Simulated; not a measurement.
**Ge$_{23}$H$_{32}$ (charge +1): single-point calculation**

The run: single-point calculation of Ge$_{23}$H$_{32}$ (Ge23H32 off sphere), charge +1, multiplicity 6. Method and program: UKS B97M-V/6-31G.

Some settings of this run were made unusual or wrong on purpose. The geometry comes from this level: PBE-D4/def2-SVP.

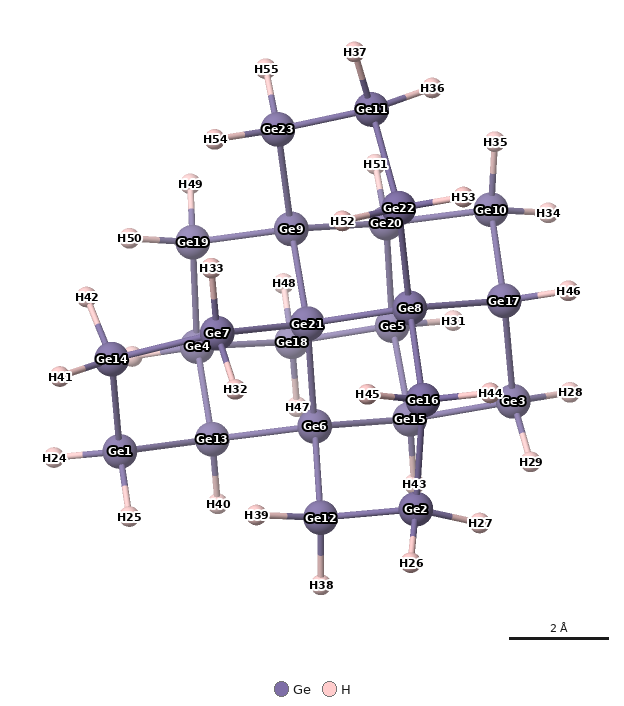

**Figure 1.** The input geometry (ball-and-stick view, seen at a tilt; atoms are numbered from 1 in the order of the input). Sticks mark near contacts.

## Input file
```yaml
crystal:
  periodic: [false, false, false]
  atoms:
    - {symbol: Ge, position_ang: [-4.520005, 1.745946, -0.628599]}
    - {symbol: Ge, position_ang: [-1.961889, -3.684485, 2.423435]}
    - {symbol: Ge, position_ang: [1.229750, -3.903050, -0.726571]}
    - {symbol: Ge, position_ang: [-1.646385, 1.814382, -3.514340]}
    - {symbol: Ge, position_ang: [1.138889, -1.037347, -3.483999]}
    - {symbol: Ge, position_ang: [-1.669289, -1.047584, -0.669846]}
    - {symbol: Ge, position_ang: [-1.630590, 1.684745, 2.237739]}
    - {symbol: Ge, position_ang: [1.200810, -1.068383, 2.130524]}
    - {symbol: Ge, position_ang: [1.195586, 1.796261, -0.660290]}
    - {symbol: Ge, position_ang: [4.019990, -1.149928, -0.765029]}
    - {symbol: Ge, position_ang: [3.875340, 2.025235, 2.407336]}
    - {symbol: Ge, position_ang: [-3.169162, -2.278812, 0.829240]}
    - {symbol: Ge, position_ang: [-3.052140, 0.418373, -2.074257]}
    - {symbol: Ge, position_ang: [-3.276860, 3.037754, 1.037040]}
    - {symbol: Ge, position_ang: [-0.251344, -2.480575, -2.064996]}
    - {symbol: Ge, position_ang: [-0.221625, -2.427345, 3.598841]}
    - {symbol: Ge, position_ang: [2.611885, -2.492125, 0.723491]}
    - {symbol: Ge, position_ang: [-0.270413, 0.357977, -4.920953]}
    - {symbol: Ge, position_ang: [-0.137766, 3.195924, -2.171381]}
    - {symbol: Ge, position_ang: [2.589142, 0.350807, -2.069007]}
    - {symbol: Ge, position_ang: [-0.225819, 0.359572, 0.729159]}
    - {symbol: Ge, position_ang: [2.544584, 0.359721, 3.605901]}
    - {symbol: Ge, position_ang: [2.504562, 3.262106, 0.804376]}
    - {symbol: H, position_ang: [-5.376375, 2.716391, -1.496804]}
    - {symbol: H, position_ang: [-5.499533, 0.784175, 0.106705]}
    - {symbol: H, position_ang: [-2.964097, -4.268192, 3.464719]}
    - {symbol: H, position_ang: [-1.323059, -4.880188, 1.664240]}
    - {symbol: H, position_ang: [2.161208, -4.699658, -1.691280]}
    - {symbol: H, position_ang: [0.414660, -4.932532, 0.107981]}
    - {symbol: H, position_ang: [-2.551783, 2.721802, -4.407714]}
    - {symbol: H, position_ang: [2.051861, -1.950945, -4.365103]}
    - {symbol: H, position_ang: [-2.373172, 0.699045, 3.188176]}
    - {symbol: H, position_ang: [-0.730475, 2.597334, 3.123093]}
    - {symbol: H, position_ang: [4.764592, -2.106223, -1.747866]}
    - {symbol: H, position_ang: [5.094097, -0.355383, 0.034020]}
    - {symbol: H, position_ang: [5.039296, 1.324243, 1.656264]}
    - {symbol: H, position_ang: [4.503462, 3.020925, 3.427354]}
    - {symbol: H, position_ang: [-4.176574, -3.129413, -0.000744]}
    - {symbol: H, position_ang: [-3.995100, -1.219142, 1.618848]}
    - {symbol: H, position_ang: [-3.944135, -0.479910, -2.991376]}
    - {symbol: H, position_ang: [-4.283416, 3.652454, 2.056333]}
    - {symbol: H, position_ang: [-2.542020, 4.214799, 0.335600]}
    - {symbol: H, position_ang: [-1.161318, -3.367905, -2.973847]}
    - {symbol: H, position_ang: [0.675843, -3.407932, 4.412847]}
    - {symbol: H, position_ang: [-0.904460, -1.466477, 4.617671]}
    - {symbol: H, position_ang: [3.507101, -3.387560, 1.638216]}
    - {symbol: H, position_ang: [-1.176062, -0.543196, -5.811093]}
    - {symbol: H, position_ang: [0.629680, 1.214241, -5.861071]}
    - {symbol: H, position_ang: [0.839016, 3.960970, -3.116616]}
    - {symbol: H, position_ang: [-0.932966, 4.256931, -1.355455]}
    - {symbol: H, position_ang: [3.468498, 1.255198, -2.991513]}
    - {symbol: H, position_ang: [1.559307, 1.104546, 4.555252]}
    - {symbol: H, position_ang: [3.467592, -0.527969, 4.493169]}
    - {symbol: H, position_ang: [1.491035, 4.148601, 1.588671]}
    - {symbol: H, position_ang: [3.390046, 4.211793, -0.056491]}
basis:
  gaussian: {orbitals: 6-31G, fitting: {mean_field: def2-universal-jkfit}}
total_charge: 1
magnetization: {spin_polarized: true, initial_magnetization: 5}
hamiltonian: {xc: {name: B97M-V}}
scf: {omitted_lower_state_checks: [starts]}
```

Hardware: 11 CPU threads, shared host.

Run as:
```bash
dft run in.yaml --threads 11 --pin off --events-out ev --progress --plain --max-ram 110592MiB --backend cuda --devices 0, --max-vram 75GiB
```

## Output
```
Functional definition: B97M-V
  name "B97M-V"
  cite "Mardirossian & Head-Gordon, J. Chem. Phys. 142, 074111 (2015) doi:10.1063/1.4907719"
  cite "Becke, J. Chem. Phys. 107, 8554 (1997) doi:10.1063/1.475007"
  cite "Vydrov & Van Voorhis, J. Chem. Phys. 133, 244103 (2010) doi:10.1063/1.3521275"
  # Of w^i u^j: cxij and so on, Table III.
  parameter cx00 = 1.000
  parameter cx01 = 1.308
  parameter cx02 = 1.901
  parameter cx10 = 0.416
  parameter cx11 = 3.070
  parameter css00 = 1.000
  parameter css02 = -1.855
  parameter css10 = -5.668
  parameter css32 = -20.497
  parameter css42 = -20.364
  parameter cos00 = 1.000
  parameter cos01 = 1.573
  parameter cos03 = -6.298
  parameter cos10 = 2.535
  parameter cos32 = -6.427
  parameter b = 6.0
  parameter c = 0.01
  gx(w, u) = cx00 + cx01*u + cx02*u^2 + (cx10 + cx11*u)*w
  gss(w, u) = css00 + css02*u^2 + css10*w + (css32*w^3 + css42*w^4)*u^2
  gos(w, u) = cos00 + cos01*u + cos03*u^3 + cos10*w + cos32*w^3*u^2
  exchange = spin_sum(e_x_unif_s*gx(b97_w, b97_u_x))
  correlation = spin_sum(e_c_pw_mod_same_spin*gss(b97_w, b97_u_same))
      + integral(e_c_pw_mod_opposite_spin*gos(b97_w_opposite, b97_u_opposite)) + vv10(b, c)
these checks for a lower state are left out or cut short: starts
6694 factors; integrals over basis functions are off by at most 7.8e-2 eV
mean field evaluation 1: about -1299966.8430 eV, gradient 3.0e1 eV
mean field evaluation 2: about -1299927.2814 eV, gradient 7.1e1 eV
mean field evaluation 4: about -1299965.0398 eV, gradient 2.5e1 eV
mean field evaluation 8: about -1299971.7588 eV, gradient 2.4e-1 eV
mean field evaluation 16: about -1299971.8682 eV, gradient 2.3e-2 eV
mean field -1299971.86836327 eV, -47773.0850097699 hartree, gradient 3.4e-6 eV, S^2 8.754509; 0 other end points of the search recorded, 0 dependent functions left out
reference -1299971.86856800 eV, -47773.0850172935 hartree; 386, 381 occupied and 345, 350 virtual orbitals, 6694 factors
Total energy: -1299971.86856800 eV, -47773.0850172935 hartree
Checks for a lower state left out: starts
```

## What the run reported

```json
{"quantity": "outcome", "value": "converged"}
{"quantity": "total energy", "value": "−1299971.8686 eV"}
{"quantity": "⟨S²⟩", "value": "8.755"}
{"quantity": "SCF solution under orbital rotations", "value": "stable"}
{"quantity": "wall time", "value": "44 s (CPU time 98 s)"}
{"quantity": "peak memory", "value": "2.8 GiB"}
```

## What went wrong

A setting was made wrong on purpose: spin. The run converged all the same; its numbers are those of the faulty input and shouldn't be used.

Hardware used: one NVIDIA H100 GPU, with 11 threads of AMD EPYC 7R13. The machine was shared, and the program was a development build.
